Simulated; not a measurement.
**Hf: 7 runs along one coordinate**

System: Hf (P6/mmm, 3 atoms in the cell).
Method: Kohn-Sham DFT of a periodic cell, PBEsol, all-electron LAPW, scalar-relativistic, no spin polarisation.

The 7 runs differ only in the geometry, by an even scaling of the cell at fixed fractional positions. The structure derives from a Materials Project entry.

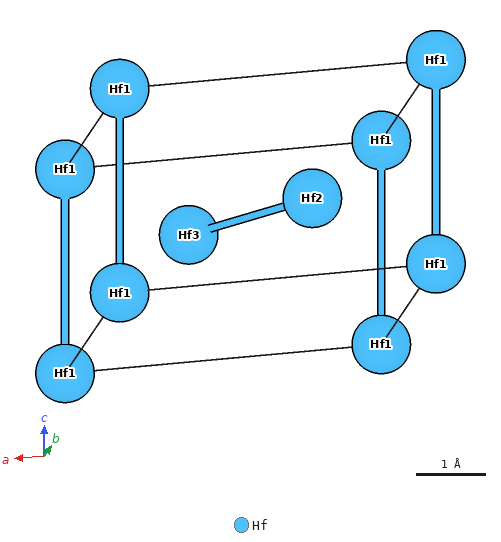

Figure 1. The structure of run 4 (ball-and-stick view of the cell of the calculation, seen at an oblique angle; atoms are numbered from 1 in the order of the input). An atom can appear more than once, as a periodic image.

### Input of run 4
```yaml
crystal:
  lattice:
    - [4.962329544, 0.0, 0.0]
    - [-2.481164772, 4.297503447, 0.0]
    - [0.0, 0.0, 3.08623225]
  atoms:
    - { symbol: Hf, position: [0.0, 0.0, 0.0] }
    - { symbol: Hf, position: [0.3333333333, 0.6666666667, 0.5] }
    - { symbol: Hf, position: [0.6666666667, 0.3333333333, 0.5] }
kpoints:
  mp_grid: { grid: [6, 6, 9] }
scf:
  occupations: { method: fermi_dirac, width: 0.05 }
hamiltonian:
  xc: pbesol
  pseudopotentials: { kind: all_electron, lapw: { basis_error: 0.001 } }
output:
  forces: true
  stress: true
  eigenvalues: true
```

Command:
```bash
dft run input.yaml --threads 2 --pin off --max-ram 8192MiB --backend cpu --events-out ev --progress --plain --runs-dir out
```

Run 5 differs from it as follows:
```diff
-    - [4.962329544, 0.0, 0.0]
-    - [-2.481164772, 4.297503447, 0.0]
-    - [0.0, 0.0, 3.08623225]
+    - [4.9951936113, 0.0, 0.0]
+    - [-2.4975968057, 4.3259645642, 0.0]
+    - [0.0, 0.0, 3.1066714698]
```

### Results, with one run withheld

| run | volume per atom (Å³) | free energy per atom, from the lowest run given (meV) | pressure (GPa) |
| --- | --- | --- | --- |
| 1 | 20.622 | 10.84 | 4.58 |
| 2 | 21.061 | 1.98 | 1.94 |
| 3 | 21.500 | 0.00 | −0.46 |
| 4 | 21.939 | 4.32 | −2.66 |
| 5 | 22.377 | ? | ? |
| 6 | 22.816 | 29.72 | −6.50 |
| 7 | 23.255 | 49.85 | −8.17 |

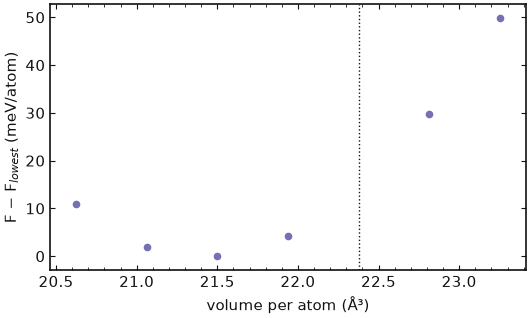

Figure 2. Free energy per atom of the runs given; the dotted line marks run 5.

Estimate the energy of run 5 from the others.

A cubic polynomial in V^(−2/3) (the Birch–Murnaghan form), fitted to the 6 runs given, misses them by at most 0.01 meV per atom. With x = V^(−2/3) − 0.12801 Å⁻², it reads F = 2.7497 − 3439.1 x + 1.0317e+06 x² − 2.3176e+06 x³ (meV per atom). At run 5 it gives 14.38 meV per atom, and the run itself gives 14.39. The slope of the fit gives a pressure −dF/dV of −4.66 GPa there, and the run prints −4.66 GPa. The fit has its minimum at 21.412 Å³ per atom, where V d²F/dV² gives 114 GPa. Cell shape and fractional positions are held, so this is the stiffness under even scaling; the relaxed bulk modulus wasn't computed.

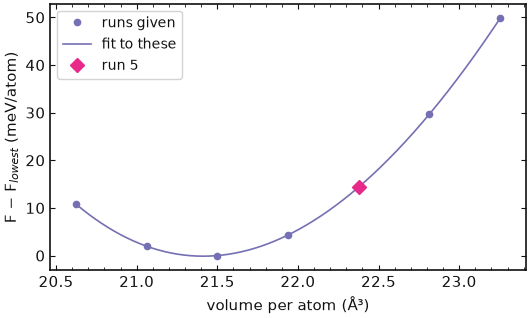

Figure 3. The fit and the withheld run.

### Output, shortened to warnings, some set-up lines, iterations and results (run 5)
```
Basis set: ecut = 263.4504606075309 eV, 645 PW (Γ), exchange–correlation at level 2
Symmetry: 24 space group operations
k-points: 35 of 324
Initial density: superposition of atomic densities (chi_scale 0.1, normalization cell)
[...]
SCF iter   1: F=—  HF=-1230381.107900 eV  |F-HF|=—  |Δ(HF+E_count)|=         —  Δρ=2.73e-2  dr2=5.67e-1  ethr=4.49e-4  ⟨swp⟩=2.3  Hψ=15839  notcnv=0
SCF iter   2: F=—  HF=-1230380.758820 eV  |F-HF|=—  |Δ(HF+E_count)|=   3.49e-1  Δρ=1.64e-2  dr2=2.18e-1  ethr=4.49e-4  ⟨swp⟩=2.0  Hψ=8396  notcnv=0
SCF iter   3: F=—  HF=-1230380.703030 eV  |F-HF|=—  |Δ(HF+E_count)|=   5.58e-2  Δρ=1.19e-2  dr2=1.20e-1  ethr=1.73e-4  ⟨swp⟩=2.0  Hψ=7706  notcnv=0
SCF iter   4: F=—  HF=-1230380.660000 eV  |F-HF|=—  |Δ(HF+E_count)|=   4.30e-2  Δρ=6.44e-3  dr2=3.89e-2  ethr=9.54e-5  ⟨swp⟩=2.0  Hψ=7631  notcnv=0
SCF iter   5: F=—  HF=-1230380.658616 eV  |F-HF|=—  |Δ(HF+E_count)|=         —  Δρ=2.00e-3  dr2=4.18e-3  ethr=3.09e-5  ⟨swp⟩=2.0  Hψ=7939  notcnv=0
SCF iter   6: F=—  HF=-1230380.658883 eV  |F-HF|=—  |Δ(HF+E_count)|=   2.67e-4  Δρ=9.82e-4  dr2=1.48e-3  ethr=3.32e-6  ⟨swp⟩=2.0  Hψ=7971  notcnv=0
SCF iter   7: F=—  HF=-1230380.658566 eV  |F-HF|=—  |Δ(HF+E_count)|=   3.17e-4  Δρ=4.89e-4  dr2=1.82e-4  ethr=1.17e-6  ⟨swp⟩=2.0  Hψ=7973  notcnv=0
SCF iter   8: F=—  HF=-1230380.658518 eV  |F-HF|=—  |Δ(HF+E_count)|=   4.76e-5  Δρ=2.80e-4  dr2=7.63e-5  ethr=1.44e-7  ⟨swp⟩=2.0  Hψ=7972  notcnv=0
SCF iter   9: F=—  HF=-1230380.658509 eV  |F-HF|=—  |Δ(HF+E_count)|=   8.63e-6  Δρ=7.42e-5  dr2=6.59e-6  ethr=5.24e-9  ⟨swp⟩=2.0  Hψ=13424  notcnv=0
SCF iter  10: F=—  HF=-1230380.658508 eV  |F-HF|=—  |Δ(HF+E_count)|=   1.00e-6  Δρ=1.90e-5  dr2=6.12e-7  ethr=5.23e-9  ⟨swp⟩=2.0  Hψ=7972  notcnv=0
SCF iter  11: F=-1230380.658508 eV  HF=-1230380.658508 eV  |F-HF|=2.21e-8  |Δ(HF+E_count)|=   1.25e-7  Δρ=5.18e-6  dr2=2.27e-8  ethr=4.86e-10  ⟨swp⟩=2.0  Hψ=7972  notcnv=0
SCF 1 converged in 11 iterations: F = -1230380.658508 eV  dr2 = 2.27e-8
SCF converged after 11 iterations
Free energy (F): -1230380.658508 eV
Harris-Foulkes:  -1230380.658508 eV  (|F-HF|=2.21e-8)
Internal energy: -1230380.633660 eV  (E = F + TS)
E sigma→0 (E₀):  -1230380.646084 eV
Entropy (-TS):   -0.024848 eV (-8.283 meV/atom)
Fermi energy:    19.851019 eV
--- Per-component energies (eV) ---
  E_band       = -11670.666504
  E_kinetic    = 1368901.146558
  E_xc         = -24871.489551
  E_electrostatic = -2574410.290667  (all electrons and nuclei)
  E_smearing   = -0.024848  (= −TS)
  E_closure    = 0.000000  (closes the sum)
  E_atoms      = -1230357.113639  (free atoms, spherical and without spin; not in F)
  Σ components = -1230380.658508   (vs F -1230380.658508, Δ=0.00e0)
  Basis errors (estimates in eV, not in F): energy 3.1e-4 per atom: plane waves 2.8e-4 (1.5e-4 summed), levels above the bands 5.6e-80, relativity 4.3e-8, radial functions 3.1e-5, core shells 2.1e-8; eigenvalues (radial functions only) 6.1e-7; not estimated: angular momenta, meshes, grids; target …
--- Forces (eV/Å), atoms counted from 1 ---
  atom   1  Hf     0.00000000     0.00000000     0.00000000
  atom   2  Hf     0.00000000     0.00000000     0.00000000
  atom   3  Hf    -0.00000000    -0.00000000     0.00000000
  max |Σ_I F_I| component: 1.85e-17 eV/Å
--- Stress (GPa, compression-positive) ---
       -4.795059       0.000000       0.000000
        0.000000      -4.795059       0.000000
        0.000000       0.000000      -4.400389
  P = ⅓ Tr σ = -4.6635 GPa (-46.635 kbar)
```

Notes: Spin–orbit coupling is left out, which matters for Hf.

Cost: 7 timed runs behind this (PBEsol single point; inputs of 3 atoms) needed 14 to 18 s of wall time each (median 17 s), on 2 threads of Intel Xeon Platinum 8488C (Sapphire Rapids). The hosts were shared, and the program was a development build.
